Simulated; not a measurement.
**GaP: geometry relaxation**

The run: geometry relaxation of GaP (4 atoms in the cell). Method and program: DFT PBE, scalar-relativistic, plane waves, PAW, no spin polarisation.

The structure derives from a Materials Project entry. It belongs to a series of runs on one base structure; here: relaxed at 3 GPa.

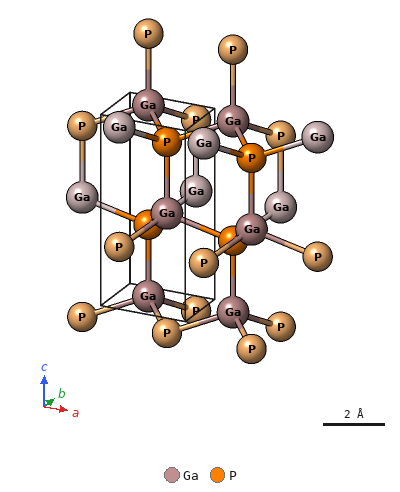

*The structure as given in the input (ball-and-stick view of the cell of the calculation, repeated 2 × 1 × 1, seen slightly off an axis; neighbours outside the cell are drawn fainter).*

Near neighbours in the crystal (not all of them lie inside the picture): Ga has 4 P at 2.38 to 2.39 Å; P has 4 Ga at 2.38 to 2.39 Å.

### Input
```yaml
crystal:
  lattice:
    - [3.8817260667, 0.0, 0.0]
    - [-1.9408630333, 3.3616733843, 0.0]
    - [0.0, 0.0, 6.3950696771]
  atoms:
    - { symbol: Ga, position: [0.6666666667, 0.3333333333, 0.4999540164] }
    - { symbol: Ga, position: [0.3333333333, 0.6666666667, -4.59836e-05] }
    - { symbol: P, position: [0.6666666667, 0.3333333333, 0.8740459836] }
    - { symbol: P, position: [0.3333333333, 0.6666666667, 0.3740459836] }
basis:
  ecutwfc: 420
kpoints:
  mp_grid: { grid: [12, 12, 4] }
hamiltonian:
  xc: pbe
scf:
  occupations: { method: fixed }
output:
  forces: true
  stress: true
  eigenvalues: true
relax:
  adjacent_minimum: "off"
  f_tol: 0.001
  max_steps: 60
  cell: { stress_tol: 0.02, p_target: 3.0 }
```

Run on 1 thread of Intel Xeon (Sapphire Rapids), 32 GiB of memory available, shared host.

Launch command:
```bash
dft run input.yaml --threads 1 --pin off --max-ram 3072MiB --backend cpu --events-out ev --progress --plain --runs-dir out
```

### Output
```
Engine: dft, x86_64-unknown-linux-gnu
Pseudopotentials: kind: paw
Pseudopotential: Ga, paw, valence charge 13, recommended cutoff 420 eV (normal), Ga.paw
Pseudopotential: P, paw, valence charge 5, recommended cutoff 420 eV (normal), P.paw
Functional definition: PBE
  parameter kappa = 0.804
  parameter beta = 0.06672455060314922
  exchange = pbe_x(kappa = kappa, mu = beta*pi^2/3)
  correlation = pbe_c(beta = beta)
Crystal: 4 atoms, lattice volume = 83.450 Å³
Basis set: ecut = 420 eV, 1665 PW (Γ), exchange–correlation on 54×54×90 points (8 copies of the dense FFT grid, shifted against one another)
Bands: 22, of which v1, the nominal top of the filled ones, is band 18 counted from 1 (17 counted from 0)
Symmetry: 12 space group operations
Space group: P63mc (ITA 186), of the structure as read, at distance tolerance 4.4e-5 Å
k-points: 57 of 576 (time reversal used)
Non-local potential: Ga, projectors of the file, l = 0: 2, l = 1: 2, l = 2: 3, l = 3: 1
Non-local potential: P, projectors of the file, l = 0: 2, l = 1: 2, l = 2: 2
PAW form: soft (Blöchl's): semilocal exchange-correlation on the pseudo side does not see the compensation charge
PAW one-centre angular grid: Ga, 590 points (default); XC on 64 Gauss nodes
PAW one-centre angular grid: P, 110 points (default); XC on 64 Gauss nodes
Initial density: superposition of atomic densities (neutral atoms: chi_scale 0, normalization atom), corrected by the library's trained network
Initial wavefunctions: pseudopotential atomic-orbital guess
Functional: x = pbe(κ = 0.804, μ = 0.2195149727645171), c = pbe(β = 0.06672455060314922)
SCF iter   1: F=—  HF=-9079.085539 eV  |F-HF|=—  |Δ(HF+E_count)|=         —  Δρ=1.43e-3  dr2=2.60e-3  ethr=1.77e-3  ⟨swp⟩=5.1  Hψ=5262  notcnv=0  defer=106
preconditioner: auto → Resta (q_TF=auto, 2.372 Å⁻¹)  ε∞=4.1  [insulator: Δε(μ)=1.276 eV  Ē_g=13.808 eV  n_scr=22 (ndim 8)  ℏωp=24.4 eV  f_vac=0.026  ε∞_Penn≈4.1]
SCF iter   2: F=—  HF=-9079.082495 eV  |F-HF|=—  |Δ(HF+E_count)|=   3.04e-3  Δρ=8.98e-4  dr2=5.75e-4  ethr=7.21e-6  ⟨swp⟩=2.9  Hψ=3043  notcnv=0  defer=112
SCF iter   3: F=—  HF=-9079.082389 eV  |F-HF|=—  |Δ(HF+E_count)|=   1.06e-4  Δρ=3.56e-4  dr2=1.62e-4  ethr=1.60e-6  ⟨swp⟩=2.0  Hψ=2398  notcnv=0  defer=110
SCF iter   4: F=—  HF=-9079.082452 eV  |F-HF|=—  |Δ(HF+E_count)|=   6.30e-5  Δρ=1.65e-4  dr2=3.34e-5  ethr=4.50e-7  ⟨swp⟩=2.0  Hψ=1511  notcnv=0  defer=101
SCF iter   5: F=—  HF=-9079.082482 eV  |F-HF|=—  |Δ(HF+E_count)|=   2.97e-5  Δρ=4.61e-5  dr2=2.21e-6  ethr=9.27e-8  ⟨swp⟩=3.0  Hψ=2312  notcnv=0  defer=101
SCF iter   6: F=-9079.082485 eV  HF=-9079.082485 eV  |F-HF|=4.34e-8  |Δ(HF+E_count)|=   2.85e-6  Δρ=6.57e-6  dr2=4.41e-8  ethr=2.78e-10  ⟨swp⟩=9.2  Hψ=7851  notcnv=0
SCF 1 converged in 6 iterations: F = -9079.082485 eV  dr2 = 4.41e-8
  greatest PAW one-centre occupation: 0.994 electrons in one spin orbital (limit 2), on the Ga atom at site 1 (counted from 0), in its partial waves of l = 2
relax step   1: F+E_penalty+E_count = -9079.08248476 eV  Δ(F+E_penalty+E_count) = +0.000e0 eV  max|allowed force component| = 3.853e-5 eV/Å  Δτ_max = 0.0000 Å  P = -0.001 GPa  Ω = 83.450 Å³  (6 SCF iters, dr2 threshold 1.00e-7 eV, accepted)
Crystal: 4 atoms, lattice volume = 81.116 Å³
Basis set: ecut = 420 eV, 1605 PW (Γ), exchange–correlation on 54×54×90 points (8 copies of the dense FFT grid, shifted against one another)
Initial density: handed on by an earlier stage of this run
Initial wavefunctions: those handed on with the density
iter 1 solved again at ethr=6.17e-6 eV; its pass at ethr=3.10e-3 eV (dr2=2.22e-3 eV) is discarded
SCF iter   1: F=—  HF=-9079.067044 eV  |F-HF|=—  |Δ(HF+E_count)|=         —  Δρ=1.38e-3  dr2=2.23e-3  ethr=6.17e-6  ⟨swp⟩=3.0  Hψ=6537  notcnv=0  defer=103
preconditioner: auto → Resta (q_TF=auto, 2.383 Å⁻¹)  ε∞=4.2  [insulator: Δε(μ)=1.371 eV  Ē_g=13.896 eV  n_scr=22 (ndim 8)  ℏωp=24.7 eV  f_vac=0.018  ε∞_Penn≈4.2]
SCF iter   2: F=—  HF=-9079.066634 eV  |F-HF|=—  |Δ(HF+E_count)|=   4.10e-4  Δρ=7.59e-4  dr2=6.56e-4  ethr=6.17e-6  ⟨swp⟩=2.9  Hψ=1787  notcnv=0  defer=112
SCF iter   3: F=—  HF=-9079.066604 eV  |F-HF|=—  |Δ(HF+E_count)|=   2.98e-5  Δρ=2.15e-4  dr2=4.34e-5  ethr=1.82e-6  ⟨swp⟩=2.9  Hψ=2225  notcnv=0  defer=101
SCF iter   4: F=—  HF=-9079.066625 eV  |F-HF|=—  |Δ(HF+E_count)|=   2.05e-5  Δρ=1.23e-4  dr2=1.27e-5  ethr=1.20e-7  ⟨swp⟩=2.0  Hψ=2280  notcnv=0  defer=100
SCF iter   5: F=—  HF=-9079.066626 eV  |F-HF|=—  |Δ(HF+E_count)|=   8.97e-7  Δρ=3.89e-5  dr2=1.23e-6  ethr=3.52e-8  ⟨swp⟩=2.0  Hψ=2278  notcnv=0  defer=99
SCF iter   6: F=-9079.066629 eV  HF=-9079.066628 eV  |F-HF|=9.08e-8  |Δ(HF+E_count)|=   2.82e-6  Δρ=5.95e-6  dr2=2.83e-8  ethr=1.11e-9  ⟨swp⟩=9.6  Hψ=7420  notcnv=0
SCF 2 converged in 6 iterations: F = -9079.066629 eV  dr2 = 2.83e-8
relax step   2: F+E_penalty+E_count = -9079.06662850 eV  Δ(F+E_penalty+E_count) = +1.586e-2 eV  max|allowed force component| = 7.418e-4 eV/Å  Δτ_max = 0.0006 Å  P = +2.315 GPa  Ω = 81.116 Å³  energy of the carried Pulay correction = +5.651e-4 eV  (6 SCF iters, dr2 threshold 4.00e-7 eV, accepted)
Crystal: 4 atoms, lattice volume = 80.449 Å³
Basis set: ecut = 420 eV, 1581 PW (Γ), exchange–correlation on 54×54×90 points (8 copies of the dense FFT grid, shifted against one another)
iter 1 solved again at ethr=5.23e-7 eV; its pass at ethr=3.10e-3 eV (dr2=1.88e-4 eV) is discarded
SCF iter   1: F=—  HF=-9079.055695 eV  |F-HF|=—  |Δ(HF+E_count)|=         —  Δρ=4.13e-4  dr2=1.96e-4  ethr=5.23e-7  ⟨swp⟩=3.0  Hψ=6042  notcnv=0  defer=112
preconditioner: auto → Resta (q_TF=auto, 2.386 Å⁻¹)  ε∞=4.2  [insulator: Δε(μ)=1.389 eV  Ē_g=13.927 eV  n_scr=22 (ndim 8)  ℏωp=24.8 eV  f_vac=0.019  ε∞_Penn≈4.2]
SCF iter   2: F=—  HF=-9079.055664 eV  |F-HF|=—  |Δ(HF+E_count)|=   3.02e-5  Δρ=2.27e-4  dr2=5.82e-5  ethr=5.23e-7  ⟨swp⟩=2.0  Hψ=1598  notcnv=0  defer=112
SCF iter   3: F=—  HF=-9079.055663 eV  |F-HF|=—  |Δ(HF+E_count)|=   1.21e-6  Δρ=6.55e-5  dr2=3.94e-6  ethr=1.62e-7  ⟨swp⟩=2.9  Hψ=2198  notcnv=0  defer=112
SCF iter   4: F=—  HF=-9079.055665 eV  |F-HF|=—  |Δ(HF+E_count)|=   1.38e-6  Δρ=3.69e-5  dr2=1.17e-6  ethr=1.09e-8  ⟨swp⟩=2.0  Hψ=2280  notcnv=0  defer=112
SCF iter   5: F=-9079.055665 eV  HF=-9079.055665 eV  |F-HF|=2.18e-7  |Δ(HF+E_count)|=   2.14e-7  Δρ=1.14e-5  dr2=1.10e-7  ethr=1.11e-9  ⟨swp⟩=10.2  Hψ=7553  notcnv=0
SCF 3 converged in 5 iterations: F = -9079.055665 eV  dr2 = 1.10e-7
  greatest PAW one-centre occupation: 0.994 electrons in one spin orbital (limit 2), on the Ga atom at site 0 (counted from 0), in its partial waves of l = 2
relax step   3: F+E_penalty+E_count = -9079.05566506 eV  Δ(F+E_penalty+E_count) = +1.096e-2 eV  max|allowed force component| = 8.050e-5 eV/Å  Δτ_max = 0.0003 Å  P = +3.043 GPa  Ω = 80.449 Å³  energy of the carried Pulay correction = +7.294e-4 eV  (5 SCF iters, dr2 threshold 4.00e-7 eV, accepted)
Crystal: 4 atoms, lattice volume = 80.489 Å³
iter 1 solved again at ethr=1.86e-9 eV; its pass at ethr=3.10e-3 eV (dr2=6.70e-7 eV) is discarded
SCF iter   1: F=—  HF=-9079.056395 eV  |F-HF|=—  |Δ(HF+E_count)|=         —  Δρ=3.08e-5  dr2=6.99e-7  ethr=1.86e-9  ⟨swp⟩=2.4  Hψ=5874  notcnv=0
preconditioner: auto → Resta (q_TF=auto, 2.386 Å⁻¹)  ε∞=4.2  [insulator: Δε(μ)=1.383 eV  Ē_g=13.927 eV  n_scr=22 (ndim 8)  ℏωp=24.8 eV  f_vac=0.020  ε∞_Penn≈4.2]
SCF iter   2: F=—  HF=-9079.056400 eV  |F-HF|=—  |Δ(HF+E_count)|=   4.59e-6  Δρ=1.65e-5  dr2=1.79e-7  ethr=1.86e-9  ⟨swp⟩=2.2  Hψ=1561  notcnv=0
SCF iter   3: F=—  HF=-9079.056400 eV  |F-HF|=—  |Δ(HF+E_count)|=   7.72e-9  Δρ=3.76e-6  dr2=7.87e-9  ethr=4.96e-10  ⟨swp⟩=3.0  Hψ=2412  notcnv=0
SCF iter   4: F=-9079.056400 eV  HF=-9079.056400 eV  |F-HF|=2.93e-10  |Δ(HF+E_count)|=   3.42e-9  Δρ=1.49e-6  dr2=1.64e-9  ethr=1.49e-11  ⟨swp⟩=7.1  Hψ=6752  notcnv=0
SCF 4 converged in 4 iterations: F = -9079.056400 eV  dr2 = 1.64e-9
relax step   4: F+E_penalty+E_count = -9079.05639984 eV  Δ(F+E_penalty+E_count) = -7.348e-4 eV  max|allowed force component| = 1.056e-4 eV/Å  Δτ_max = 0.0001 Å  P = +2.999 GPa  Ω = 80.489 Å³  energy of the carried Pulay correction = +7.196e-4 eV  (4 SCF iters, dr2 threshold 5.36e-9 eV, accepted)
Initial wavefunctions: pseudopotential atomic-orbital guess (no wavefunctions were taken with the density)
iter 1 solved again at ethr=5.70e-7 eV; its pass at ethr=3.10e-3 eV (dr2=2.05e-4 eV) is discarded
SCF iter   1: F=—  HF=-9079.055703 eV  |F-HF|=—  |Δ(HF+E_count)|=         —  Δρ=4.18e-5  dr2=4.32e-7  ethr=5.70e-7  ⟨swp⟩=3.1  Hψ=8399  notcnv=0  defer=112
preconditioner: auto → Resta (q_TF=auto, 2.386 Å⁻¹)  ε∞=4.2  [insulator: Δε(μ)=1.384 eV  Ē_g=13.926 eV  n_scr=22 (ndim 8)  ℏωp=24.8 eV  f_vac=0.020  ε∞_Penn≈4.2]
SCF iter   2: F=—  HF=-9079.055708 eV  |F-HF|=—  |Δ(HF+E_count)|=   4.90e-6  Δρ=3.70e-5  dr2=4.78e-7  ethr=1.20e-9  ⟨swp⟩=2.2  Hψ=2293  notcnv=0  defer=107
SCF iter   3: F=—  HF=-9079.055708 eV  |F-HF|=—  |Δ(HF+E_count)|=   1.32e-7  Δρ=5.90e-6  dr2=9.81e-9  ethr=1.20e-9  ⟨swp⟩=2.0  Hψ=2079  notcnv=0  defer=107
SCF iter   4: F=—  HF=-9079.055708 eV  |F-HF|=—  |Δ(HF+E_count)|=   4.15e-8  Δρ=1.28e-6  dr2=7.91e-10  ethr=2.72e-11  ⟨swp⟩=2.2  Hψ=2310  notcnv=0  defer=107
SCF iter   5: F=—  HF=-9079.055708 eV  |F-HF|=—  |Δ(HF+E_count)|=   1.95e-9  Δρ=4.22e-7  dr2=6.17e-11  ethr=2.20e-12  ⟨swp⟩=2.1  Hψ=2287  notcnv=0  defer=107
SCF iter   6: F=-9079.055708 eV  HF=-9079.055708 eV  |F-HF|=5.46e-12  |Δ(HF+E_count)|=  1.09e-10  Δρ=8.93e-8  dr2=2.39e-12  ethr=1.00e-12  ⟨swp⟩=10.5  Hψ=8903  notcnv=0
SCF 5 converged in 6 iterations: F = -9079.055708 eV  dr2 = 2.39e-12
relax step   5: F+E_penalty+E_count = -9079.05570812 eV  Δ(F+E_penalty+E_count) = +6.917e-4 eV  max|allowed force component| = 1.063e-4 eV/Å  Δτ_max = 0.0000 Å  P = +2.997 GPa  Ω = 80.489 Å³  stress off target by 3.95e-3 GPa  SCF on the basis re-selected at this cell (its energy is not comparable with the rows above)  (6 SCF iters)
```

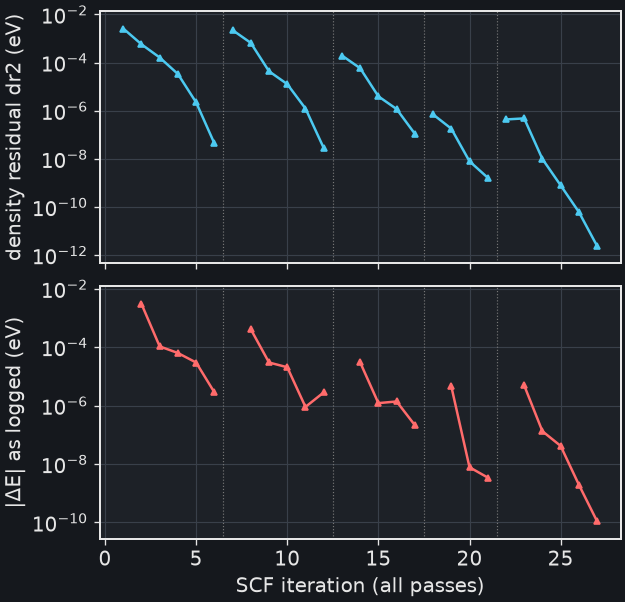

*Convergence of the self-consistent field: density residual dr2 and size of the energy change against the SCF iteration. The dotted lines part the SCF passes of the relaxation: geometry steps, rejected trials and re-solves on a re-selected basis.*

The 5 passes take 4 to 6 iterations each, 27 in all.

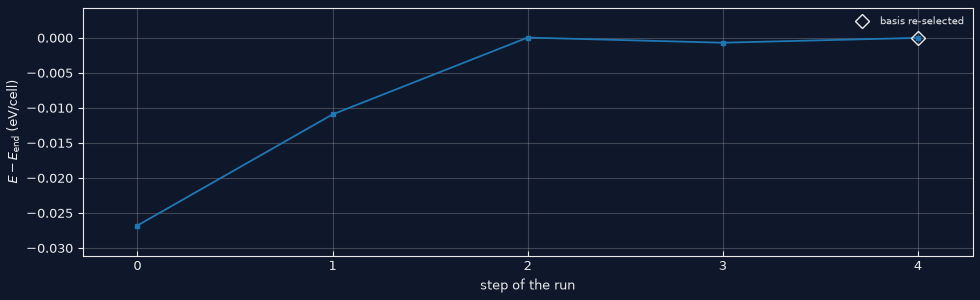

*Progress of the relaxation, step by step (the first geometry is step 0 here and step 1 in the log).*

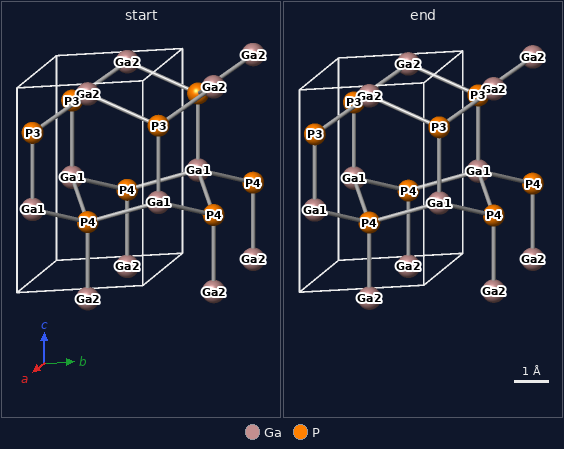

*Before (left) and after (right) the relaxation, at one scale (ball-and-stick view of the cell of the calculation, repeated 2 × 2 × 1, seen slightly off an axis).*

No atom moves by more than 0.005 Å relative to the cell. The drawn cell changes as follows: a = b 3.882 → 3.834 Å (−1.2 %), c 6.395 → 6.321 Å (−1.2 %); the volume changes by −3.5 %. Among the contacts that change: Ga1–P3 2.392 → 2.363 Å, Ga1–P4 2.381 → 2.353 Å. The space group stays P6_3mc (No. 186). After 3 geometry steps the energy has risen by 26.1 meV per cell of the calculation. With the target pressure of 3 GPa, the enthalpy E + pV changes by −29.4 meV per cell of the calculation. Pressure: 0.00 GPa at the start and 3.00 GPa at the end. A last SCF at the same geometry on a re-selected plane-wave basis shifts the energy by +0.7 meV per cell of the calculation. (Atoms are counted from 1 in the order of the input.)

```
basis re-selected at this cell: Δ(F+E_penalty+E_count) = +6.917e-4 eV, ΔP = -0.002 GPa vs the last step (what re-selecting the basis moved, of the pressure what is left beyond the Pulay correction that the steps carried, after the strain that the cell walked since its last selection, with what the two solves' SCF thresholds leave and, on support functions, any second-order correction that the steps lacked; it is no measure of the basis error at this ecutwfc). This SCF's stress stands 3.95e-3 GPa from its target on what of the cell is left free (relax.cell.stress_tol is 2.00e-2 GPa) and its largest allowed force component is 1.06e-4 eV/Å (relax.f_tol is 1.00e-3 eV/Å): within both
SCF converged after 6 iterations
Free energy (F): -9079.055708 eV
Harris-Foulkes:  -9079.055708 eV  (|F-HF|=5.46e-12)
Internal energy: -9079.055708 eV  (E = F + TS)
E sigma→0 (E₀):  -9079.055708 eV
Fermi energy:    7.259664 eV
--- Per-component energies (eV) ---
  E_band       = -114.392705
  E_kinetic    = 373.019333
  E_local      = -4398.010250  (includes V_loc(G=0)·N_el)
  E_nonlocal   = 917.743222
  E_hartree    = 2034.565576
  E_xc         = -261.743442
  E_vxc        = -238.309701  (∫ρ·V_xc dr)
  E_paw        = -5116.748473  (= ΣΔE_a)
  E_vpaw       = -837.966238  (= ΣTr[D̂ρ^β])
  E_aug_tail   = -0.000216  (compensation charges beyond the density's cutoff)
  E_ewald      = -2627.881458
  E_smearing   = -0.000000  (= −TS)
  E_closure    = -0.000000  (closes the sum)
  Σ components = -9079.055708   (vs F -9079.055708, Δ=0.00e0)
--- Forces (eV/Å), atoms counted from 1 ---
  atom   1  Ga     0.00000000    -0.00000000     0.00010632
  atom   2  Ga     0.00000000     0.00000000     0.00010632
  atom   3  P     -0.00000000    -0.00000000    -0.00010627
  atom   4  P     -0.00000000     0.00000000    -0.00010627
  max |Σ_I F_I| component: 8.86e-8 eV/Å
--- Stress (GPa, compression-positive) ---
        2.996055      -0.000000      -0.000000
       -0.000000       2.996055      -0.000000
       -0.000000      -0.000000       2.998332
  P = ⅓ Tr σ = 2.9968 GPa (29.968 kbar)
--- Band table (eV; the first three rows and the last of 57) ---
  k-point 0: bands = ["-7.4705", "-7.3854", "-7.3807", "-7.3807", "-7.3660", "-7.3660", "-7.2940", "-7.2940", "-7.2732", "-7.2732", "-5.3890", "-3.3167", "0.4728", "6.0075", "6.0075", "7.0726", "7.2597", "7.2597", "8.6432", "9.1478", "10.9047", "10.9047"]
  k-point 1: bands = ["-7.4589", "-7.3989", "-7.3790", "-7.3790", "-7.3686", "-7.3686", "-7.2905", "-7.2905", "-7.2758", "-7.2758", "-5.1871", "-3.8102", "1.3380", "5.4537", "6.1553", "6.1553", "7.0271", "7.0271", "8.8452", "10.0013", "11.1168", "11.1168"]
  k-point 2: bands = ["-7.4298", "-7.4298", "-7.3743", "-7.3743", "-7.3743", "-7.3743", "-7.2827", "-7.2827", "-7.2827", "-7.2827", "-4.6133", "-4.6133", "3.2226", "3.2226", "6.5514", "6.5514", "6.5514", "6.5514", "9.4203", "9.4203", "11.6728", "11.6728"]
  k-point 56: bands = ["-7.4820", "-7.4820", "-7.3452", "-7.3452", "-7.3414", "-7.3414", "-7.2878", "-7.2878", "-7.2857", "-7.2857", "-2.5718", "-2.5718", "0.5365", "0.5365", "3.2674", "3.2674", "5.4996", "5.4996", "9.7392", "9.7392", "12.0657", "12.0657"]
--- Relaxed structure (4 steps of the walk, 4 accepted, 1 SCFs on fresh bases) ---
  F+E_penalty+E_count = -9079.05570812 eV   max|allowed force component| = 1.063e-4 eV/Å   (the final SCF, on the basis selected at the relaxed cell)
  cell:  # Å, volume = 80.4889 Å³
    - [3.8343904157937008, -2.851552450268284e-11, -1.906667094408505e-18]
    - [-1.9171952078721555, 3.3206795081191793, 8.517085793033995e-19]
    - [-3.141197681200023e-18, -1.9332596486506592e-19, 6.321390284178336]
  atoms:
    - { symbol: Ga, position: [0.6666666666666665, 0.3333333333333333, 0.5000972036201726] }
    - { symbol: Ga, position: [0.33333333333333337, 0.6666666666666667, 9.720362017253324e-5] }
    - { symbol: P, position: [0.6666666666666665, 0.3333333333333333, 0.8739027963798275] }
    - { symbol: P, position: [0.33333333333333337, 0.6666666666666667, 0.37390279637982754] }
```

### Trajectory as extended XYZ (Å, eV, eV/Å), 5 frames, from step=1 to step=5
```
4
Lattice="3.8817 0.0000 0.0000 -1.9409 3.3617 0.0000 0.0000 0.0000 6.3951" Properties=species:S:1:pos:R:3:forces:R:3 step=1 energy=-9079.08249 pressure_GPa=-0.00
Ga    1.9409    1.1206    3.1972    0.0000   0.0000   0.0000
Ga    0.0000    2.2411   -0.0003    0.0000   0.0000   0.0000
P     1.9409    1.1206    5.5896    0.0000   0.0000   0.0000
P     0.0000    2.2411    2.3920    0.0000   0.0000   0.0000
4
Lattice="3.8447 0.0000 0.0000 -1.9223 3.3296 0.0000 0.0000 0.0000 6.3367" Properties=species:S:1:pos:R:3:forces:R:3 step=2 energy=-9079.06663 pressure_GPa=2.31
Ga    1.9223    1.1099    3.1687    0.0000   0.0000   0.0007
Ga    0.0000    2.2197    0.0003    0.0000   0.0000   0.0007
P     1.9223    1.1099    5.5379    0.0000   0.0000  -0.0007
P     0.0000    2.2197    2.3696    0.0000   0.0000  -0.0007
4
Lattice="3.8336 0.0000 0.0000 -1.9168 3.3200 0.0000 0.0000 0.0000 6.3207" Properties=species:S:1:pos:R:3:forces:R:3 step=3 energy=-9079.05566 pressure_GPa=3.04
Ga    1.9168    1.1067    3.1610    0.0000   0.0000  -0.0001
Ga    0.0000    2.2134    0.0007    0.0000   0.0000  -0.0001
P     1.9168    1.1067    5.5237    0.0000   0.0000   0.0001
P     0.0000    2.2134    2.3633    0.0000   0.0000   0.0001
4
Lattice="3.8344 0.0000 0.0000 -1.9172 3.3207 0.0000 0.0000 0.0000 6.3214" Properties=species:S:1:pos:R:3:forces:R:3 step=4 energy=-9079.05640 pressure_GPa=3.00
Ga    1.9172    1.1069    3.1613    0.0000   0.0000   0.0001
Ga    0.0000    2.2138    0.0006    0.0000   0.0000   0.0001
P     1.9172    1.1069    5.5243    0.0000   0.0000  -0.0001
P     0.0000    2.2138    2.3636    0.0000   0.0000  -0.0001
4
Lattice="3.8344 0.0000 0.0000 -1.9172 3.3207 0.0000 0.0000 0.0000 6.3214" Properties=species:S:1:pos:R:3:forces:R:3 step=5 energy=-9079.05571 pressure_GPa=3.00
Ga    1.9172    1.1069    3.1613    0.0000   0.0000   0.0001
Ga    0.0000    2.2138    0.0006    0.0000   0.0000   0.0001
P     1.9172    1.1069    5.5243    0.0000   0.0000  -0.0001
P     0.0000    2.2138    2.3636    0.0000   0.0000  -0.0001
```

### Results in brief

| quantity | value |
| --- | --- |
| outcome | converged |
| space group (tolerance 0.01 Å) | P6₃mc (186) |
| electrons treated | 36 |
| free energy | −9079.0557 eV |
| Fermi energy | 7.260 eV |
| gap on the k-point mesh | 1.38 eV |
| pressure | 3.00 GPa |
| final volume | 80.49 Å³ |
| largest force (length of the vector) at the end | under 0.001 eV/Å |
| final cell | a = 3.834 Å, b = 3.834 Å, c = 6.321 Å, α = 90.00°, β = 90.00°, γ = 120.00° |
| wall time | 40 s |
| peak memory | 0.43 GiB |
